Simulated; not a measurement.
# Single-point calculation of CdTe

System: CdTe (8 atoms in the cell).
Method: DFT PBE, scalar-relativistic, plane waves, PAW, PAW set soft_1, no spin polarisation.

The structure derives from a Materials Project entry. Figures and captions count atoms from 1; the log counts them from 0 in places.

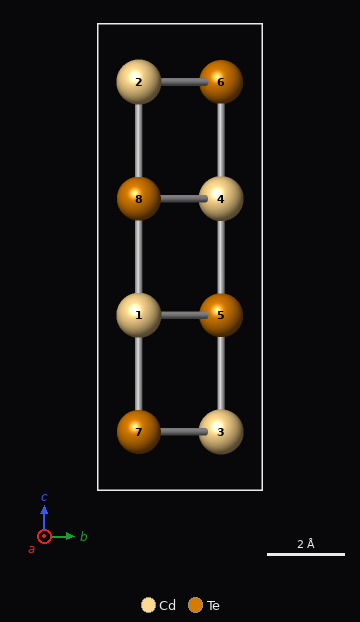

*The structure (ball-and-stick view of the cell of the calculation, along the a axis; atoms are numbered from 1 in the order of the input).*

Summary:

| quantity | value |
| --- | --- |
| outcome | converged |
| space group (tolerance 0.01 Å) | I4/mmm (139) |
| electrons treated | 144 |
| free energy | −60940.6157 eV |
| Fermi energy | 9.889 eV |
| gap on the k-point mesh | none (metallic) |
| pressure | 0.01 GPa |
| largest force (length of the vector) | under 0.001 eV/Å |
| hardware | 4 threads of Intel Xeon @ 2.50GHz (Skylake/Cascade Lake), 12 GiB of memory available, shared host |
| wall time | 38 s (CPU time 2.4 min) |
| peak memory | 1.4 GiB |

Input:
```yaml
crystal:
  lattice:
    - [-3.0594534718, 3.0601963443, 0.0]
    - [-3.0594534718, -3.0601963443, 0.0]
    - [0.0, 0.0, 12.2714796204]
  atoms:
    - { symbol: Cd, position: [0.7498924148, 0.2501075852, 0.375] }
    - { symbol: Cd, position: [0.7498924148, 0.2501075852, 0.875] }
    - { symbol: Cd, position: [0.2501075852, 0.7498924148, 0.125] }
    - { symbol: Cd, position: [0.2501075852, 0.7498924148, 0.625] }
    - { symbol: Te, position: [0.2499337907, 0.7500662093, 0.375] }
    - { symbol: Te, position: [0.2499337907, 0.7500662093, 0.875] }
    - { symbol: Te, position: [0.7500662093, 0.2499337907, 0.125] }
    - { symbol: Te, position: [0.7500662093, 0.2499337907, 0.625] }
basis:
  ecutwfc: 420
kpoints:
  mp_grid: { grid: [9, 9, 4] }
hamiltonian:
  xc: pbe
  pseudopotentials: { kind: paw, paw: { folder: soft_1 } }
scf:
  occupations: { method: gaussian, width: 0.15 }
output:
  forces: true
  stress: true
  eigenvalues: true
  write_density: true
  write_potential: true
  elf: true
  volumetric_format: npy
```

Launched with:
```bash
dft run input.yaml --threads 4 --pin off --max-ram 8192MiB --backend cpu --events-out ev --progress --plain --runs-dir out
```

The program's output:
```
Engine: dft, x86_64-unknown-linux-gnu
Pseudopotentials: kind: paw
Pseudopotential: Cd, paw, valence charge 20, recommended cutoff 420 eV (normal), [file]
Pseudopotential: Te, paw, valence charge 16, recommended cutoff 420 eV (normal), [file]
Functional definition: PBE
  parameter kappa = 0.804
  parameter beta = 0.06672455060314922
  exchange = pbe_x(kappa = kappa, mu = beta*pi^2/3)
  correlation = pbe_c(beta = beta)
Crystal: 8 atoms, lattice volume = 229.784 Å³
Basis set: ecut = 420 eV, 4481 PW (Γ), exchange–correlation on 60×60×180 points (8 copies of the dense FFT grid, shifted against one another)
Bands: 87, of which v1, the nominal top of the filled ones, is band 72 counted from 1 (71 counted from 0)
Symmetry: 16 space group operations
Space group: Cmcm (ITA 63), of the structure as read, at distance tolerance 6.1e-5 Å
k-points: 75 of 324
Non-local potential: Cd, projectors of the file, l = 0: 3, l = 1: 2, l = 2: 2, l = 3: 1
Non-local potential: Te, projectors of the file, l = 0: 2, l = 1: 2, l = 2: 2, l = 3: 1
PAW form: soft (Blöchl's): semilocal exchange-correlation on the pseudo side does not see the compensation charge
PAW one-centre angular grid: Cd, 590 points (default); XC on 64 Gauss nodes
PAW one-centre angular grid: Te, 590 points (default); XC on 64 Gauss nodes
Initial density: superposition of atomic densities (chi_scale 0.1, normalization cell, long waves kept (reshape's long-wave potential 0.00 eV rms))
Initial wavefunctions: pseudopotential atomic-orbital guess
Functional: x = pbe(κ = 0.804, μ = 0.2195149727645171), c = pbe(β = 0.06672455060314922)
SCF iter   1: F=—  HF=-60940.756855 eV  |F-HF|=—  |Δ(HF+E_count)|=         —  Δρ=2.21e-2  dr2=7.19e-1  ethr=3.10e-3  ⟨swp⟩=7.2  Hψ=25127  notcnv=0  defer=47
preconditioner: auto → LDOS  [metal: Δε(μ)=0.004 eV  Ē_g=11.298 eV  σ=0.150 eV  W_gap=0.02  n_scr=64 (ndim 8)  ℏωp=20.8 eV  f_vac=0.015  D(μ)=4.11/eV (n_scr^D=26)  β→1.0]
SCF iter   2: F=—  HF=-60940.804965 eV  |F-HF|=—  |Δ(HF+E_count)|=   4.81e-2  Δρ=1.62e-2  dr2=4.45e-1  ethr=5.00e-4  ⟨swp⟩=2.4  Hψ=13469  notcnv=0  defer=674
SCF iter   3: F=—  HF=-60940.614466 eV  |F-HF|=—  |Δ(HF+E_count)|=   1.90e-1  Δρ=2.82e-3  dr2=9.75e-3  ethr=3.09e-4  ⟨swp⟩=2.0  Hψ=12570  notcnv=0  defer=678
SCF iter   4: F=—  HF=-60940.616228 eV  |F-HF|=—  |Δ(HF+E_count)|=   1.76e-3  Δρ=6.77e-4  dr2=8.83e-4  ethr=6.77e-6  ⟨swp⟩=2.0  Hψ=12145  notcnv=0  defer=668
SCF iter   5: F=—  HF=-60940.615817 eV  |F-HF|=—  |Δ(HF+E_count)|=   4.10e-4  Δρ=1.08e-4  dr2=8.71e-6  ethr=6.13e-7  ⟨swp⟩=2.0  Hψ=10067  notcnv=0  defer=668
SCF iter   6: F=—  HF=-60940.615733 eV  |F-HF|=—  |Δ(HF+E_count)|=   8.39e-5  Δρ=1.19e-5  dr2=1.72e-7  ethr=6.05e-9  ⟨swp⟩=2.0  Hψ=10978  notcnv=0  defer=668
SCF iter   7: F=-60940.615734 eV  HF=-60940.615734 eV  |F-HF|=2.61e-8  |Δ(HF+E_count)|=   3.95e-7  Δρ=3.28e-6  dr2=2.99e-8  ethr=6.94e-11  ⟨swp⟩=16.9  Hψ=51943  notcnv=0
SCF 1 converged in 7 iterations: F = -60940.615734 eV  dr2 = 2.99e-8
  greatest PAW one-centre occupation: 1.000 electrons in one spin orbital (limit 2), on the Cd atom at site 3 (counted from 0), in its partial waves of l = 0
```

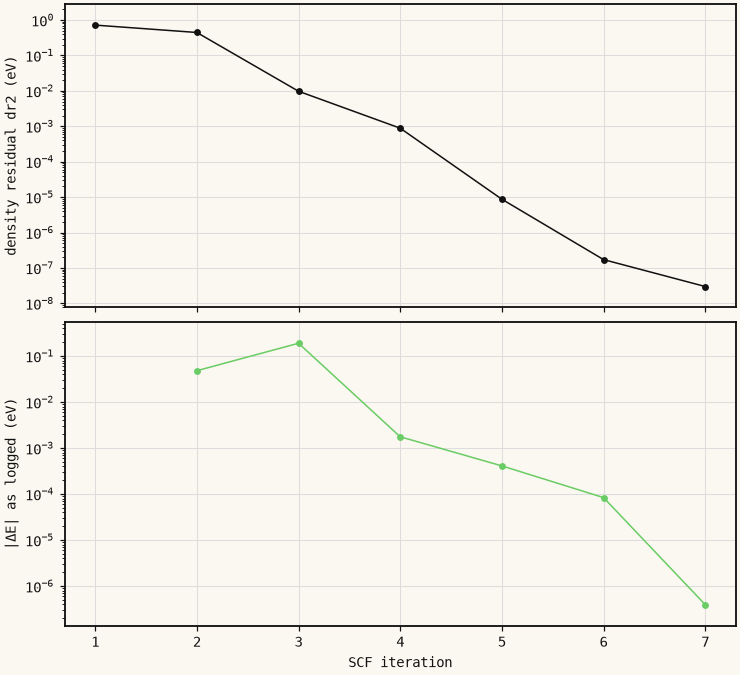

*Convergence of the self-consistent field: density residual dr2 and size of the energy change against the SCF iteration.*

The residual falls at every step.

```
SCF converged after 7 iterations
Free energy (F): -60940.615734 eV
Harris-Foulkes:  -60940.615734 eV  (|F-HF|=2.61e-8)
Internal energy: -60940.571281 eV  (E = F + TS)
E sigma→0 (E₀):  -60940.593507 eV
Entropy (-TS):   -0.044453 eV (-5.557 meV/atom)
Fermi energy:    9.889304 eV
--- Per-component energies (eV) ---
  E_band       = -2830.017218
  E_kinetic    = 2448.721242
  E_local      = -20012.887415  (includes V_loc(G=0)·N_el)
  E_nonlocal   = 745.047047
  E_hartree    = 9499.310791
  E_xc         = -1114.080813
  E_vxc        = -1189.515219  (∫ρ·V_xc dr)
  E_paw        = -35085.652108  (= ΣΔE_a)
  E_vpaw       = -3819.996017  (= ΣTr[D̂ρ^β])
  E_aug_tail   = 0.001673  (compensation charges beyond the density's cutoff)
  E_ewald      = -17421.031699
  E_smearing   = -0.044453  (= −TS)
  E_closure    = -0.000000  (closes the sum)
  Σ components = -60940.615734   (vs F -60940.615734, Δ=0.00e0)
--- Forces (eV/Å), atoms counted from 1 ---
  atom   1  Cd    -0.00000000     0.00029021     0.00000000
  atom   2  Cd     0.00000000     0.00029021     0.00000000
  atom   3  Cd     0.00000000    -0.00029021    -0.00000000
  atom   4  Cd    -0.00000000    -0.00029021    -0.00000000
  atom   5  Te     0.00000000     0.00009080     0.00000000
  atom   6  Te    -0.00000000     0.00009080     0.00000000
  atom   7  Te     0.00000000    -0.00009080    -0.00000000
  atom   8  Te    -0.00000000    -0.00009080    -0.00000000
  max |Σ_I F_I| component: 5.08e-21 eV/Å
--- Stress (GPa, compression-positive) ---
        0.018111       0.000000      -0.000000
        0.000000       0.004381       0.000000
       -0.000000       0.000000       0.005141
  P = ⅓ Tr σ = 0.0092 GPa (0.092 kbar)
--- Band table (eV; the first three rows and the last of 75) ---
  k-point 0: bands = ["-92.4212", "-92.4212", "-92.4212", "-92.4212", "-53.4789", "-53.4788", "-53.4788", "-53.4788", "-53.4788", "-53.4788", "-53.4788", "-53.4788", "-53.4773", "-53.4772", "-53.4772", "-53.4771", "-26.2783", "-26.2779", "-26.2779", "-26.2775", "-26.2744", "-26.2741", "-26.2741", "-26.2739", "-26.2738", "-26.2733", "-26.2733", "-26.2733", "-26.2702", "-26.2701", "-26.2693", "-26.2693", "-26.2692", "-26.2692", "-26.2684", "-26.2683", "-1.6327", "-1.1341", "-1.1341", "-0.8319", "1.5972", "1.6174", "1.6174", "1.6214", "1.6249", "1.6283", "1.6283", "1.6452", "1.6452", "1.6593", "1.6625", "1.6628", "1.6692", "1.7118", "1.7118", "1.7119", "1.7119", "1.7796", "1.7796", "2.4126", "5.8812", "7.0773", "7.0773", "7.8750", "7.8773", "8.6064", "8.6064", "8.6085", "8.6085", "8.6464", "9.4342", "9.4358", "9.4561", "10.1855", "11.4205", "11.4205", "14.2055", "15.0153", "15.0153", "15.5384", "15.5384", "17.0429", "17.0593", "17.0606", "17.3296", "17.3296", "17.3344"]
  k-point 1: bands = ["-92.4212", "-92.4212", "-92.4212", "-92.4212", "-53.4789", "-53.4788", "-53.4788", "-53.4788", "-53.4788", "-53.4788", "-53.4788", "-53.4788", "-53.4773", "-53.4772", "-53.4771", "-53.4771", "-26.2783", "-26.2781", "-26.2777", "-26.2775", "-26.2743", "-26.2742", "-26.2740", "-26.2739", "-26.2737", "-26.2735", "-26.2733", "-26.2733", "-26.2702", "-26.2700", "-26.2697", "-26.2696", "-26.2690", "-26.2689", "-26.2685", "-26.2684", "-1.5925", "-1.3138", "-0.9832", "-0.8436", "1.5700", "1.5995", "1.6120", "1.6164", "1.6232", "1.6361", "1.6401", "1.6544", "1.6569", "1.6657", "1.6659", "1.6674", "1.6909", "1.6911", "1.7354", "1.7355", "1.7684", "1.7737", "1.7737", "2.2901", "6.0146", "6.6793", "7.5523", "7.9282", "7.9305", "8.3175", "8.3197", "8.8353", "8.8556", "8.9093", "8.9113", "9.3667", "9.3684", "10.3076", "10.9157", "12.3226", "14.2558", "14.6265", "14.6599", "15.4728", "16.6240", "16.6402", "16.8866", "16.9180", "16.9191", "16.9991", "17.0030"]
  k-point 2: bands = ["-92.4212", "-92.4212", "-92.4212", "-92.4212", "-53.4789", "-53.4789", "-53.4788", "-53.4788", "-53.4788", "-53.4788", "-53.4788", "-53.4788", "-53.4772", "-53.4772", "-53.4771", "-53.4771", "-26.2782", "-26.2782", "-26.2776", "-26.2776", "-26.2743", "-26.2743", "-26.2739", "-26.2739", "-26.2736", "-26.2736", "-26.2733", "-26.2733", "-26.2700", "-26.2700", "-26.2699", "-26.2699", "-26.2687", "-26.2687", "-26.2686", "-26.2686", "-1.4790", "-1.4790", "-0.8879", "-0.8879", "1.5836", "1.5836", "1.6063", "1.6063", "1.6284", "1.6284", "1.6502", "1.6502", "1.6622", "1.6622", "1.6752", "1.6752", "1.6754", "1.6754", "1.7576", "1.7576", "1.7576", "1.7576", "2.0215", "2.0215", "6.3204", "6.3204", "8.0817", "8.0817", "8.0840", "8.0840", "8.1415", "8.1415", "9.1790", "9.1790", "9.1808", "9.1808", "9.4025", "9.4025", "11.9286", "11.9286", "14.4070", "14.4070", "15.2361", "15.2361", "16.0261", "16.0261", "16.8556", "16.8556", "16.8584", "16.8584", "18.2032"]
  k-point 74: bands = ["-92.4212", "-92.4212", "-92.4212", "-92.4212", "-53.4790", "-53.4790", "-53.4789", "-53.4789", "-53.4789", "-53.4789", "-53.4789", "-53.4789", "-53.4772", "-53.4772", "-53.4771", "-53.4771", "-26.2785", "-26.2785", "-26.2785", "-26.2785", "-26.2727", "-26.2727", "-26.2727", "-26.2727", "-26.2721", "-26.2721", "-26.2721", "-26.2721", "-26.2704", "-26.2704", "-26.2702", "-26.2702", "-26.2688", "-26.2688", "-26.2687", "-26.2687", "-0.7670", "-0.7670", "-0.7491", "-0.7491", "1.6161", "1.6161", "1.6197", "1.6197", "1.6217", "1.6217", "1.6218", "1.6218", "1.7406", "1.7406", "1.7416", "1.7416", "1.7734", "1.7734", "1.7736", "1.7736", "2.2579", "2.2579", "2.3111", "2.3111", "6.0574", "6.0574", "6.1649", "6.1649", "6.5987", "6.5987", "7.2188", "7.2188", "7.5286", "7.5286", "7.9072", "7.9072", "10.3571", "10.3571", "10.4235", "10.4235", "14.9125", "14.9125", "14.9986", "14.9986", "16.5975", "16.5975", "16.8990", "16.8990", "18.4700", "18.4700", "18.5693"]
```

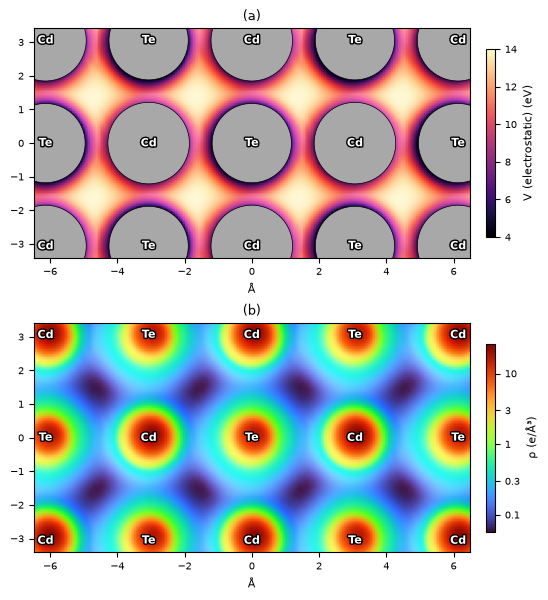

*(a) electrostatic potential energy of an electron; (b) valence pseudo-density on the (11̄0) plane of the calculation cell. Grey discs, where drawn, cover atomic cores.*

The section cuts through Cd and Te sites. Cd–Te (3.06 Å): the density is about 0.23 e/Å³ at the midpoint. Away from the nuclei the density in this plane falls to 0.06 e/Å³ at its lowest. Outside the cores the potential energy rises away from the atoms and is highest about 2.1 Å from the nearest atoms; outside the discs it spans about 9 eV, and its zero is arbitrary. The fields are those of the smooth PAW valence density.

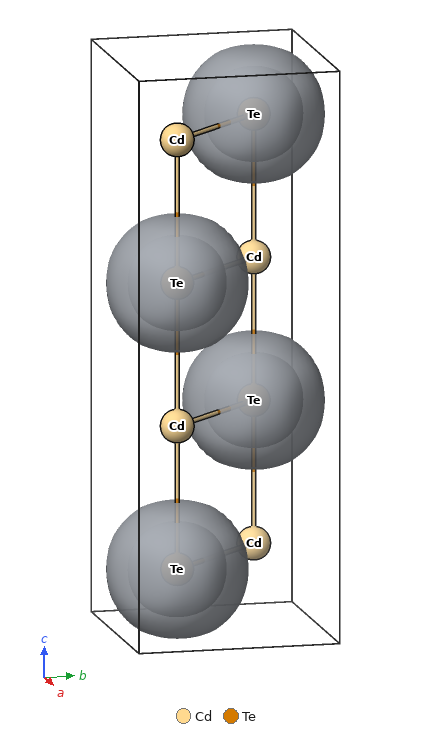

*Isosurface of the ELF at 0.55 (grey), seen slightly off an axis. Core shells and regions of very low density are left out. Sticks mark near contacts. The outline is the calculation cell.*

Profiles from the grid: Cd–Te (3.06 Å): the ELF peaks at about 0.65 in the valence shell of Te, 1.3 Å from its nucleus, and drops to about 0.15 between the two atoms.
